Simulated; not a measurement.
# The vacancy V_Mg in MgO (Fm-3m) at charge −1

One charge state (−1) of a vacancy in MgO (Fm-3m), run in a cell of 54 host atoms with 1 Mg taken out.

Main program and level: unnamed code; plane-wave PAW DFT, r2SCAN; relaxation and single points of a defect supercell at fixed charge in a uniform background.

## (1) Starting point

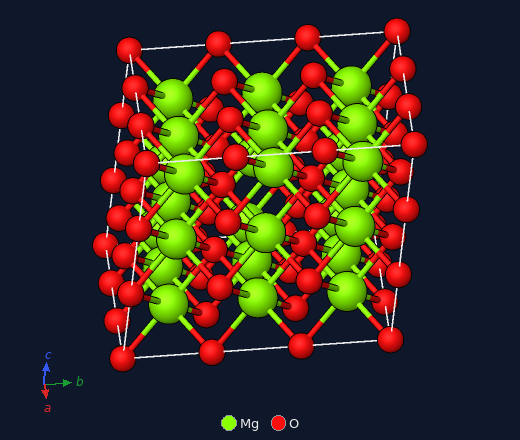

The cell as given, slightly off an axis (magnesium green, oxygen red). Bonds to atoms that aren't drawn are left out. Some periodic images of atoms are drawn too.

The cell holds 53 atoms: 26 Mg and 27 O. Its edges and angles: a = 8.925 Å, b = 8.925 Å, c = 8.925 Å, α = 60.0°, β = 60.0°, γ = 60.0°. It derives from MgO (space group Fm-3m). Nearest the centre at fractional (0.667, 0.667, 0.333): O28 at 2.10 Å, O44 at 2.10 Å, O32 at 2.10 Å, O50 at 2.10 Å, O46 at 2.10 Å, O34 at 2.10 Å, Mg35 at 2.98 Å, Mg9 at 2.98 Å. The cell carries charge −1.

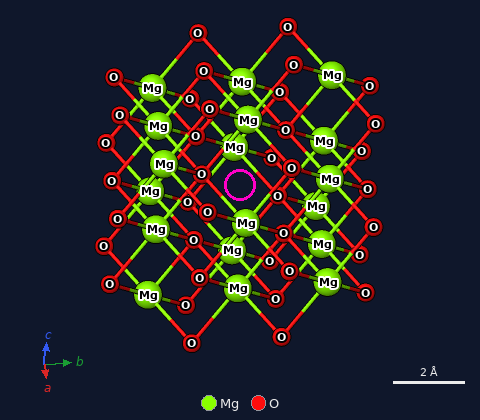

The atoms within 5 Å of the centre. A ring marks the centre wherever it is empty.

Coordinates:

```xyz
53
Lattice="0.0000 6.3112 6.3112 6.3112 0.0000 6.3112 6.3112 6.3112 0.0000" Properties=species:S:1:pos:R:3 pbc="T T T"
Mg    0.0000    0.0000    0.0000
O     2.1037    2.1037    2.1037
Mg    2.1037    2.1037    0.0000
O     4.2075    4.2075    2.1037
Mg    4.2075    4.2075    0.0000
O     6.3112    6.3112    2.1037
Mg    2.1037    0.0000    2.1037
O     4.2075    2.1037    4.2075
Mg    4.2075    2.1037    2.1037
O     6.3112    4.2075    4.2075
Mg    6.3112    4.2075    2.1037
O     8.4150    6.3112    4.2075
Mg    4.2075    0.0000    4.2075
O     6.3112    2.1037    6.3112
Mg    6.3112    2.1037    4.2075
O     8.4150    4.2075    6.3112
Mg    8.4150    4.2075    4.2075
O    10.5187    6.3112    6.3112
Mg    0.0000    2.1037    2.1037
O     2.1037    4.2075    4.2075
Mg    2.1037    4.2075    2.1037
O     4.2075    6.3112    4.2075
Mg    4.2075    6.3112    2.1037
O     6.3112    8.4150    4.2075
Mg    2.1037    2.1037    4.2075
O     4.2075    4.2075    6.3112
Mg    4.2075    4.2075    4.2075
O     6.3112    6.3112    6.3112
Mg    6.3112    6.3112    4.2075
O     8.4150    8.4150    6.3112
Mg    4.2075    2.1037    6.3112
O     6.3112    4.2075    8.4150
Mg    6.3112    4.2075    6.3112
O     8.4150    6.3112    8.4150
Mg    8.4150    6.3112    6.3112
O    10.5187    8.4150    8.4150
Mg    0.0000    4.2075    4.2075
O     2.1037    6.3112    6.3112
Mg    2.1037    6.3112    4.2075
O     4.2075    8.4150    6.3112
Mg    4.2075    8.4150    4.2075
O     6.3112   10.5187    6.3112
Mg    2.1037    4.2075    6.3112
O     4.2075    6.3112    8.4150
Mg    4.2075    6.3112    6.3112
O     6.3112    8.4150    8.4150
Mg    6.3112    8.4150    6.3112
O     8.4150   10.5187    8.4150
Mg    4.2075    4.2075    8.4150
O     6.3112    6.3112   10.5187
O     8.4150    8.4150   10.5187
Mg    8.4150    8.4150    8.4150
O    10.5187   10.5187   10.5187
```

The host's dielectric constants go in as inputs: 3.24 for the electrons alone, 10.37 with the ions, from a response run on this crystal (DFPT, PBEsol) at that run's own cell.

The cell's shortest repeat is 8.9 Å.

The run is spin-polarised, with the moment locked to 1 μB.

## (2) Relaxation, r2SCAN

Each atom starts 0.05 Å or so off its site in a random direction: a symmetric start keeps its symmetry, and would miss off-centre moves and Jahn–Teller distortions. Forces are taken at one point at (¼, ¼, ¼). The cell holds 1 electron more than the neutral one, with a uniform background that keeps it neutral on the whole. The electron count is odd, so at least one spin is unpaired; this run locks the moment at 1 μB.

Contents of qm1_M1.relax/input.yaml:

```yaml
crystal:
  lattice:
    - [0.0, 2.10374764, 2.10374764]
    - [2.10374764, 0.0, 2.10374764]
    - [2.10374764, 2.10374764, 0.0]
  atoms:
    - { symbol: Mg, position: [0.0, 0.0, 0.0] }
    - { symbol: O, position: [0.5, 0.5, 0.5] }
  supercell: [3, 3, 3]
  defects: [{ vacancy: 50 }]
total_charge: -1
basis:
  ecutwfc: 500
  xc_grid: 2
hamiltonian:
  xc: r2scan
  pseudopotentials: { kind: paw, paw: { folder: soft_1 } }
kpoints:
  mp_grid: { grid: [1, 1, 1], shift: [0.25, 0.25, 0.25] }
magnetization:
  spin_polarized: true
  initial_magnetization: 1
  spin_locking: { lock_magnetization: hard }
scf:
  occupations: { method: fixed }
  max_iter: 80
output:
  forces: true
  charged_corrections: { epsilon: 3.24, static_epsilon: 10.37 }
relax:
  f_tol: 0.02
  max_steps: 80
  random_displacement: { amplitude: 0.05, seed: 5109 }
checkpoint:
  write: "../qm1_M1.relax.run"
  compress: false
  write_wavefunctions: true
  write_every: 100000
```

On the command line:

```console
dft run input.yaml --threads 4 --pin off --max-ram 15073MiB --backend cpu --events-out ev --progress --plain --runs-dir out
```

Numbers of over 12 decimals in the logs are rounded to 6 here.

Log:

```text
[... repeated set-up lines and file paths are left out, and long positions are rounded to six places ...]
Warning: This run holds its total moment fixed (magnetization.spin_locking.lock_magnetization: hard) and mixes its density by anderson or broyden (scf.mixing.algorithm, typed or taken by auto). [...]
Engine: dft, aarch64-unknown-linux-gnu
Pseudopotentials: kind: paw
Pseudopotential: Mg, paw, valence charge 10, recommended cutoff 500 eV (meta_gga), soft_1/Mg.paw
Pseudopotential: O, paw, valence charge 6, recommended cutoff 500 eV (meta_gga), soft_1/O.paw
Functional definition: r2SCAN
  parameter k0 = 0.174
  parameter k1 = 0.065
  parameter a1 = 4.9479
  exchange = r2scan_x(k0 = k0, k1 = k1, a1 = a1)
  correlation = r2scan_c
Crystal: 53 atoms, lattice volume = 502.776 Å³
Basis set: ecut = 500 eV, 12675 PW (Γ), exchange–correlation on 144×144×144 points (8 copies of the dense FFT grid, shifted against one another)
Bands: 265, of which v1, the nominal top of the filled ones, is band 212 counted from 1 (211 counted from 0)
Symmetry: 1 space group operations
k-points: 1
Non-local potential: Mg, projectors of the file, l = 0: 3, l = 1: 2, l = 2: 1
Non-local potential: O, projectors of the file, l = 0: 2, l = 1: 2, l = 2: 1
PAW form: soft (Blöchl's): semilocal exchange-correlation on the pseudo side does not see the compensation charge
PAW frozen core: Mg, regenerated for the run's functional (the file was generated under x = pbe(κ = 0.804, μ = 0.219515), c = pbe(β = 0.066725))
PAW frozen core: O, regenerated for the run's functional (the file was generated under x = pbe(κ = 0.804, μ = 0.219515), c = pbe(β = 0.066725))
PAW one-centre angular grid: Mg, 302 points (default); XC on 224 Gauss nodes
PAW one-centre angular grid: O, 302 points (default); XC on 160 Gauss nodes
Initial density: superposition of atomic densities (chi_scale 0.1, normalization cell, long waves kept (reshape's long-wave potential 0.28 eV rms))
Starting moments: Σ|m| = 1 μB on 53 of 53 sites
Initial wavefunctions: pseudopotential atomic-orbital guess
Functional: x = r2scan, c = r2scan; τ floored in thin density (d = 2e-4 eV/Å³)
SCF iter   1: F=—  HF=-65498.039247 eV  |F-HF|=—  |Δ(HF+E_count)|=         —  Δρ=4.12e-2 (↑3.55e-2 ↓4.12e-2)  dr2=1.60e1  dr2_τ=4.73e-1  dr2_m=2.72e-1  M=1.000 μB ∫|m|=1.062 μB  β_m=1.20  ethr=3.10e-3  ⟨swp⟩=5.0  Hψ=1530  notcnv=0  defer=102
preconditioner: auto → Resta (q_TF=auto, 2.651 Å⁻¹)  ε∞=3.1  [insulator: Δε(μ)=0.114 eV  Ē_g=16.939 eV  n_scr=168 (ndim 8)  ℏωp=24.3 eV  f_vac=0.002  ε∞_Penn≈3.1]
spin=Collinear: Resta preconditioning applied to the charge; magnetization (m = ρ↑ − ρ↓) channel mixes plain (no charge-response kernel on spin).
SCF iter   2: F=—  HF=-65504.240538 eV  |F-HF|=—  |Δ(HF+E_count)|=    6.20e0  Δρ=2.65e-2 (↑2.65e-2 ↓2.60e-2)  dr2=8.24e0  dr2_τ=8.45e-2  dr2_m=2.48e-3  M=1.000 μB ∫|m|=1.146 μB  β_m=1.20  ethr=3.10e-3  ⟨swp⟩=2.5  Hψ=842  notcnv=0  defer=103  κ⁻¹=1.0e0(r=1)
SCF iter   3: F=—  HF=-65507.904947 eV  |F-HF|=—  |Δ(HF+E_count)|=    3.66e0  Δρ=2.16e-2 (↑1.05e-2 ↓2.16e-2)  dr2=3.78e0  dr2_τ=6.89e-2  dr2_m=3.72e-1  M=1.000 μB ∫|m|=1.235 μB  β_m=1.20  ethr=1.95e-3  ⟨swp⟩=2.0  Hψ=810  notcnv=0  defer=101  κ⁻¹=1.4e-1(r=2)
SCF iter   4: F=—  HF=-65508.188425 eV  |F-HF|=—  |Δ(HF+E_count)|=   2.83e-1  Δρ=1.34e-2 (↑9.30e-3 ↓1.34e-2)  dr2=2.07e0  dr2_τ=2.59e-2  dr2_m=6.22e-2  M=1.000 μB ∫|m|=1.204 μB  β_m=1.20  ethr=8.95e-4  ⟨swp⟩=2.0  Hψ=657  notcnv=0  defer=103  κ⁻¹=5.7e-2(r=3)
SCF iter   5: F=—  HF=-65508.797214 eV  |F-HF|=—  |Δ(HF+E_count)|=   6.09e-1  Δρ=1.54e-2 (↑5.54e-3 ↓1.54e-2)  dr2=1.31e0  dr2_τ=4.37e-2  dr2_m=3.04e-1  M=1.000 μB ∫|m|=1.204 μB  β_m=1.20  ethr=4.90e-4  ⟨swp⟩=2.5  Hψ=614  notcnv=0  defer=103  κ⁻¹=3.6e-2(r=4)
SCF iter   6: F=—  HF=-65509.029896 eV  |F-HF|=—  |Δ(HF+E_count)|=   2.33e-1  Δρ=1.04e-2 (↑3.12e-3 ↓1.04e-2)  dr2=6.92e-1  dr2_τ=1.51e-2  dr2_m=1.12e-1  M=1.000 μB ∫|m|=1.183 μB  β_m=1.20  ethr=3.10e-4  ⟨swp⟩=2.0  Hψ=741  notcnv=0  defer=103  κ⁻¹=8.1e-3(r=5)
SCF iter   7: F=—  HF=-65509.017990 eV  |F-HF|=—  |Δ(HF+E_count)|=   1.19e-2  Δρ=9.79e-3 (↑2.13e-3 ↓9.79e-3)  dr2=6.33e-1  dr2_τ=1.16e-2  dr2_m=1.05e-1  M=1.000 μB ∫|m|=1.177 μB  β_m=1.20  ethr=1.63e-4  ⟨swp⟩=2.0  Hψ=545  notcnv=0  defer=103  κ⁻¹=7.5e-3(r=6)
SCF iter   8: F=—  HF=-65509.015448 eV  |F-HF|=—  |Δ(HF+E_count)|=   2.54e-3  Δρ=9.17e-3 (↑2.06e-3 ↓9.17e-3)  dr2=5.78e-1  dr2_τ=9.72e-3  dr2_m=8.83e-2  M=1.000 μB ∫|m|=1.173 μB  β_m=1.20  ethr=1.50e-4  ⟨swp⟩=1.0  Hψ=439  notcnv=0  defer=93  κ⁻¹=7.0e-4(r=7)
SCF iter   9: F=—  HF=-65509.010095 eV  |F-HF|=—  |Δ(HF+E_count)|=   5.35e-3  Δρ=5.58e-3 (↑1.95e-3 ↓5.58e-3)  dr2=2.25e-1  dr2_τ=3.54e-3  dr2_m=2.97e-2  M=1.000 μB ∫|m|=1.170 μB  β_m=1.20  ethr=1.37e-4  ⟨swp⟩=1.0  Hψ=439  notcnv=0  defer=91  κ⁻¹=4.1e-4(r=8)
SCF iter  10: F=—  HF=-65509.053617 eV  |F-HF|=—  |Δ(HF+E_count)|=   4.35e-2  Δρ=1.57e-2 (↑1.48e-3 ↓1.57e-2)  dr2=1.58e0  dr2_τ=2.76e-2  dr2_m=2.84e-1  M=1.000 μB ∫|m|=1.214 μB  β_m=1.20  ethr=5.33e-5  ⟨swp⟩=2.0  Hψ=544  notcnv=0  defer=103  κ⁻¹=3.9e-4(r=8)
SCF iter  11: F=—  HF=-65509.063704 eV  |F-HF|=—  |Δ(HF+E_count)|=   1.01e-2  Δρ=1.44e-2 (↑1.25e-3 ↓1.44e-2)  dr2=1.32e0  dr2_τ=2.41e-2  dr2_m=2.37e-1  M=1.000 μB ∫|m|=1.202 μB  β_m=1.20  ethr=5.33e-5  ⟨swp⟩=2.0  Hψ=587  notcnv=0  defer=103  κ⁻¹=5.8e-4(r=8)
SCF iter  12: F=—  HF=-65509.040951 eV  |F-HF|=—  |Δ(HF+E_count)|=   2.28e-2  Δρ=1.21e-2 (↑8.96e-4 ↓1.21e-2)  dr2=9.52e-1  dr2_τ=1.65e-2  dr2_m=1.68e-1  M=1.000 μB ∫|m|=1.192 μB  β_m=1.20  ethr=5.33e-5  ⟨swp⟩=2.0  Hψ=530  notcnv=0  defer=103  κ⁻¹=1.6e-4(r=8)
SCF iter  13: F=—  HF=-65509.021331 eV  |F-HF|=—  |Δ(HF+E_count)|=   1.96e-2  Δρ=6.44e-3 (↑4.85e-4 ↓6.44e-3)  dr2=2.92e-1  dr2_τ=4.61e-3  dr2_m=4.76e-2  M=1.000 μB ∫|m|=1.161 μB  β_m=1.20  ethr=5.33e-5  ⟨swp⟩=2.0  Hψ=593  notcnv=0  defer=103  κ⁻¹=3.4e-4(r=8)
SCF iter  14: F=—  HF=-65509.025722 eV  |F-HF|=—  |Δ(HF+E_count)|=   4.39e-3  Δρ=6.07e-3 (↑4.24e-4 ↓6.07e-3)  dr2=2.53e-1  dr2_τ=4.10e-3  dr2_m=4.21e-2  M=1.000 μB ∫|m|=1.165 μB  β_m=1.20  ethr=5.33e-5  ⟨swp⟩=1.0  Hψ=439  notcnv=0  defer=93  κ⁻¹=1.5e-4(r=8)
SCF iter  15: F=—  HF=-65509.025722 eV  |F-HF|=—  |Δ(HF+E_count)|=   6.73e-7  Δρ=5.68e-3 (↑4.10e-4 ↓5.68e-3)  dr2=2.15e-1  dr2_τ=3.70e-3  dr2_m=3.64e-2  M=1.000 μB ∫|m|=1.170 μB  β_m=1.20  ethr=5.33e-5  ⟨swp⟩=1.0  Hψ=501  notcnv=0  defer=91  κ⁻¹=1.4e-4(r=8)
SCF iter  16: F=—  HF=-65509.021563 eV  |F-HF|=—  |Δ(HF+E_count)|=   4.16e-3  Δρ=5.57e-3 (↑3.09e-4 ↓5.57e-3)  dr2=2.04e-1  dr2_τ=3.53e-3  dr2_m=3.53e-2  M=1.000 μB ∫|m|=1.170 μB  β_m=1.20  ethr=5.09e-5  ⟨swp⟩=1.0  Hψ=439  notcnv=0  defer=92  κ⁻¹=1.2e-4(r=8)
[...]
SCF iter   1: F=—  HF=-65510.764511 eV  |F-HF|=—  |Δ(HF+E_count)|=         —  Δρ=4.72e-6 (↑3.10e-6 ↓4.72e-6)  dr2=1.50e-7  dr2_τ=3.48e-9  dr2_m=2.05e-8  M=1.000 μB ∫|m|=1.164 μB  β_m=1.20  ethr=3.56e-11  ⟨swp⟩=1.0  Hψ=1290  notcnv=0  defer=91
SCF iter   2: F=—  HF=-65510.764511 eV  |F-HF|=—  |Δ(HF+E_count)|=   2.11e-8  Δρ=3.92e-6 (↑2.32e-6 ↓3.92e-6)  dr2=1.11e-7  dr2_τ=1.69e-9  dr2_m=9.73e-9  M=1.000 μB ∫|m|=1.164 μB  β_m=1.20  ethr=3.54e-11  ⟨swp⟩=2.0  Hψ=623  notcnv=0  defer=91  κ⁻¹=1.0e0(r=1)
SCF iter   3: F=—  HF=-65510.764511 eV  |F-HF|=—  |Δ(HF+E_count)|=   7.13e-9  Δρ=2.49e-6 (↑2.06e-6 ↓2.49e-6)  dr2=6.15e-8  dr2_τ=7.51e-10  dr2_m=1.06e-9  M=1.000 μB ∫|m|=1.164 μB  β_m=1.20  ethr=2.36e-11  ⟨swp⟩=3.0  Hψ=1146  notcnv=0  κ⁻¹=2.0e-1(r=2)
SCF iter   4: F=—  HF=-65510.764511 eV  |F-HF|=—  |Δ(HF+E_count)|=   2.06e-8  Δρ=6.07e-6 (↑1.28e-6 ↓6.07e-6)  dr2=2.82e-7  dr2_τ=4.64e-9  dr2_m=4.09e-8  M=1.000 μB ∫|m|=1.164 μB  β_m=1.20  ethr=1.45e-11  ⟨swp⟩=3.0  Hψ=1128  notcnv=0  κ⁻¹=1.2e-2(r=3)
SCF iter   5: F=—  HF=-65510.764511 eV  |F-HF|=—  |Δ(HF+E_count)|=   2.75e-9  Δρ=1.93e-6 (↑1.15e-6 ↓1.93e-6)  dr2=2.94e-8  dr2_τ=5.71e-10  dr2_m=4.01e-9  M=1.000 μB ∫|m|=1.164 μB  β_m=1.20  ethr=1.45e-11  ⟨swp⟩=2.0  Hψ=1068  notcnv=0  κ⁻¹=4.0e-3(r=4)
SCF iter   6: F=—  HF=-65510.764511 eV  |F-HF|=—  |Δ(HF+E_count)|=   4.39e-9  Δρ=3.50e-6 (↑7.94e-7 ↓3.50e-6)  dr2=9.60e-8  dr2_τ=1.53e-9  dr2_m=1.33e-8  M=1.000 μB ∫|m|=1.164 μB  β_m=1.20  ethr=6.94e-12  ⟨swp⟩=3.0  Hψ=1013  notcnv=0  κ⁻¹=1.3e-3(r=5)
SCF iter   7: F=-65510.764511 eV  HF=-65510.764511 eV  |F-HF|=6.55e-11  |Δ(HF+E_count)|=   2.36e-9  Δρ=2.83e-7 (↑2.14e-7 ↓2.83e-7)  dr2=9.24e-10  dr2_τ=1.72e-11  dr2_m=7.78e-11  M=1.000 μB ∫|m|=1.164 μB  ethr=6.94e-12  ⟨swp⟩=2.5  Hψ=962  notcnv=0
SCF 7 converged in 7 iterations: F = -65510.764511 eV  dr2 = 9.24e-10
relax step   7: F+E_penalty+E_count = -65510.76451137 eV  Δ(F+E_penalty+E_count) = -6.157e-8 eV  max|allowed force component| = 3.353e-3 eV/Å  Δτ_max = 0.0000 Å  (7 SCF iters, accepted)
NSCF: frozen V_eff on 1 k-points
the band table was solved once a step of the walk had ended and its energy, with any forces and stress, was formed, with the checks that follow a solve (2247 applications of the Hamiltonian). They found nothing against the state; [...]
iter 1 solved again at ethr=1.00e-12 eV; its pass at ethr=3.10e-3 eV (dr2=9.19e-10 eV) is discarded
SCF iter   1: F=—  HF=-65510.764511 eV  |F-HF|=—  |Δ(HF+E_count)|=         —  Δρ=2.85e-7 (↑2.14e-7 ↓2.85e-7)  dr2=9.41e-10  dr2_τ=1.78e-11  dr2_m=7.51e-11  M=1.000 μB ∫|m|=1.164 μB  β_m=1.20  ethr=1.00e-12  ⟨swp⟩=2.0  Hψ=1670  notcnv=0
SCF iter   2: F=-65510.764511 eV  HF=-65510.764511 eV  |F-HF|=1.31e-10  |Δ(HF+E_count)|=  1.82e-10  Δρ=2.24e-7 (↑1.57e-7 ↓2.24e-7)  dr2=4.49e-10  dr2_τ=1.09e-11  dr2_m=6.32e-11  M=1.000 μB ∫|m|=1.164 μB  ethr=1.00e-12  ⟨swp⟩=2.0  Hψ=942  notcnv=0
SCF 8 converged in 2 iterations: F = -65510.764511 eV  dr2 = 4.49e-10
NSCF: frozen V_eff on 1 k-points
the band table was solved once a step of the walk had ended and its energy, with any forces and stress, was formed, with the checks that follow a solve (1570 applications of the Hamiltonian). They found nothing against the state; [...]
SCF converged after 2 iterations
Stability not checked: this state was not tested for a lower state beside it, because the mixer in use, unlike msr1, does not test its closes by its own steps (another_mixer; see scf.mixing.algorithm and scf.lower_state_search)
Magnetization: 1.0000 μB (212.0000 up, 211.0000 down)
Absolute magnetization: 1.1632 μB (∫|ρ↑−ρ↓|, with the PAW one-centre terms)
Spin contamination: 0.0016 ħ² per cell (⟨S²⟩ above its minimum at these occupations)
Per-site moments (μB) at R_I (Å): [(1.9522738981037123e-5, 0.819539), (0.042926, 0.866320), (-0.000332555, 0.866009), [... 50 left out ...]
Free energy (F): -65510.764511 eV
Harris-Foulkes:  -65510.764511 eV  (|F-HF|=1.31e-10)
Internal energy: -65510.764511 eV  (E = F + TS)
E sigma→0 (E₀):  -65510.764511 eV
Fermi energy:    7.459359 (↑ 7.382790, ↓ 7.459359) eV
--- Per-component energies (eV) ---
  E_band       = -8285.285863
  E_kinetic    = 6537.754968
  E_local      = -45477.684433  (includes V_loc(G=0)·N_el)
  E_nonlocal   = 6468.411976
  E_hartree    = 15237.530739
  E_xc         = -2643.677363
  E_vxc        = -3808.820978  (∫ρ·V_xc dr)
  E_paw        = -12363.701155  (= ΣΔE_a)
  E_vpaw       = -2723.834472  (= ΣTr[D̂ρ^β])
  E_aug_tail   = 0.007332  (compensation charges beyond the density's cutoff)
  E_vtau       = 243.818482  (kinetic-family band-sum trace: ∫τ·v_τ [+ j·A + Jᵃ·Aᵃ] dr)
  E_ewald      = -33267.862757
  E_core_change = -1.543820  (= ΣΔE_core)
  E_smearing   = -0.000000  (= −TS)
  E_closure    = 0.000000  (closes the sum)
  E_deformation_potential = -17.855230  (in the stress; not in F)
  Σ components = -65510.764511   (vs F -65510.764511, Δ=0.00e0)
--- Forces (eV/Å), atoms counted from 1 ---
  atom   1  Mg    -0.00029416     0.00014790     0.00213115
  atom   2  O     -0.00030284    -0.00072791    -0.00032078
  [... 25 atoms left out ...]
  atom  28  O      0.00148544    -0.00140376    -0.00026851
  [... 3 atoms left out ...]
  atom  32  O      0.00025937    -0.00057007    -0.00000084
  [... 1 atom left out ...]
  atom  34  O      0.00235317     0.00019197     0.00010722
  atom  35  Mg    -0.00227300    -0.00016176    -0.00025562
  [... 3 atoms left out ...]
  atom  39  Mg     0.00069838    -0.00102075    -0.00114752
  [... 4 atoms left out ...]
  atom  44  O      0.00103177    -0.00026625     0.00096874
  [... 1 atom left out ...]
  atom  46  O      0.00051178    -0.00221195     0.00069757
  atom  47  Mg    -0.00054171    -0.00081729    -0.00316820
  [... 2 atoms left out ...]
  atom  50  O      0.00025435    -0.00040127    -0.00008438
  [... 1 atom left out ...]
  atom  52  Mg     0.00011981     0.00146744    -0.00091663
  [... 1 atom left out ...]
  max |Σ_I F_I| component: 7.27e-3 eV/Å
--- Charged-cell corrections in eV (Makov–Payne, q = -1.000 e, ε = 10.370) ---
  F (periodic)     = -65510.764511  (uncorrected; the corrections below are reported, never added to it)
  E_corr1          = +0.252188  (monopole, q²α_M/2εL)
  F Makov-Payne    = -65510.512323  (F + E_corr1; no measured alignment; for a localised charge, not one spread in a band: unchecked)
  no potential alignment in this run, which stands beside a crystal: run the host's input off dft write-host-input, and read the two finished runs by dft place-levels (neither reads a slab, a wire or a sheet, whose cell leaves a vacuum)
--- Band table (eV) ---
  k-point 0 ↑: bands = ["-67.7921", "-67.7918", "-67.7899", "-67.7895", [... 257 left out ...] "20.9044", "20.9334", "20.9682", "21.1189"]
  k-point 0 ↓: bands = ["-67.7923", "-67.7920", "-67.7901", "-67.7897", [... 257 left out ...] "20.9533", "20.9636", "20.9947", "21.1337"]
--- Relaxed structure (7 steps of the walk, 7 accepted, 0 SCFs on fresh bases) ---
  F+E_penalty+E_count = -65510.76451137 eV   max|allowed force component| = 3.353e-3 eV/Å
  atoms:
    - { symbol: Mg, position: [0.001346, 0.000271, -0.000969] }
    - { symbol: O, position: [0.167206, 0.166184, 0.166340] }
    [... 25 atoms left out ...]
    - { symbol: O, position: [0.490318, 0.489710, 0.509483] }
    [... 3 atoms left out ...]
    - { symbol: O, position: [0.490923, 0.842640, 0.157265] }
    [... 1 atom left out ...]
    - { symbol: O, position: [0.490006, 0.843965, 0.509268] }
    - { symbol: Mg, position: [0.340346, 0.666882, 0.659161] }
    [... 3 atoms left out ...]
    - { symbol: Mg, position: [0.666531, -0.007564, 0.332895] }
    [... 4 atoms left out ...]
    - { symbol: O, position: [0.843161, 0.489686, 0.156584] }
    [... 1 atom left out ...]
    - { symbol: O, position: [0.842258, 0.490994, 0.508662] }
    - { symbol: Mg, position: [0.666052, 0.341187, 0.658669] }
    [... 2 atoms left out ...]
    - { symbol: O, position: [0.842883, 0.843940, 0.156395] }
    [... 1 atom left out ...]
    - { symbol: Mg, position: [0.665977, 0.667477, 0.659832] }
    [... 1 atom left out ...]
```

Run time: 6.4 min. Hardware: 4 threads of Arm Neoverse V1, shared host; peak memory 2.4 GiB.

(Part 1 of 3 ends here.)

[Logs are printed without paths, hosts, clocks, repeated set-up lines and the standing remarks that a program may print on its own settings, such as how far it seeks lower states.]

[Hosts, paths, dates, database ids (printed as entryN), source tags and the programs' standing remarks are cut or masked in the printed files.]

[A defect's name tells the site on which it was built; relaxed atoms can leave that site.]

[For some hosts the program warned that the k-mesh of the response run may be too coarse for force constants and the static dielectric constant; such warnings are not shown here.]
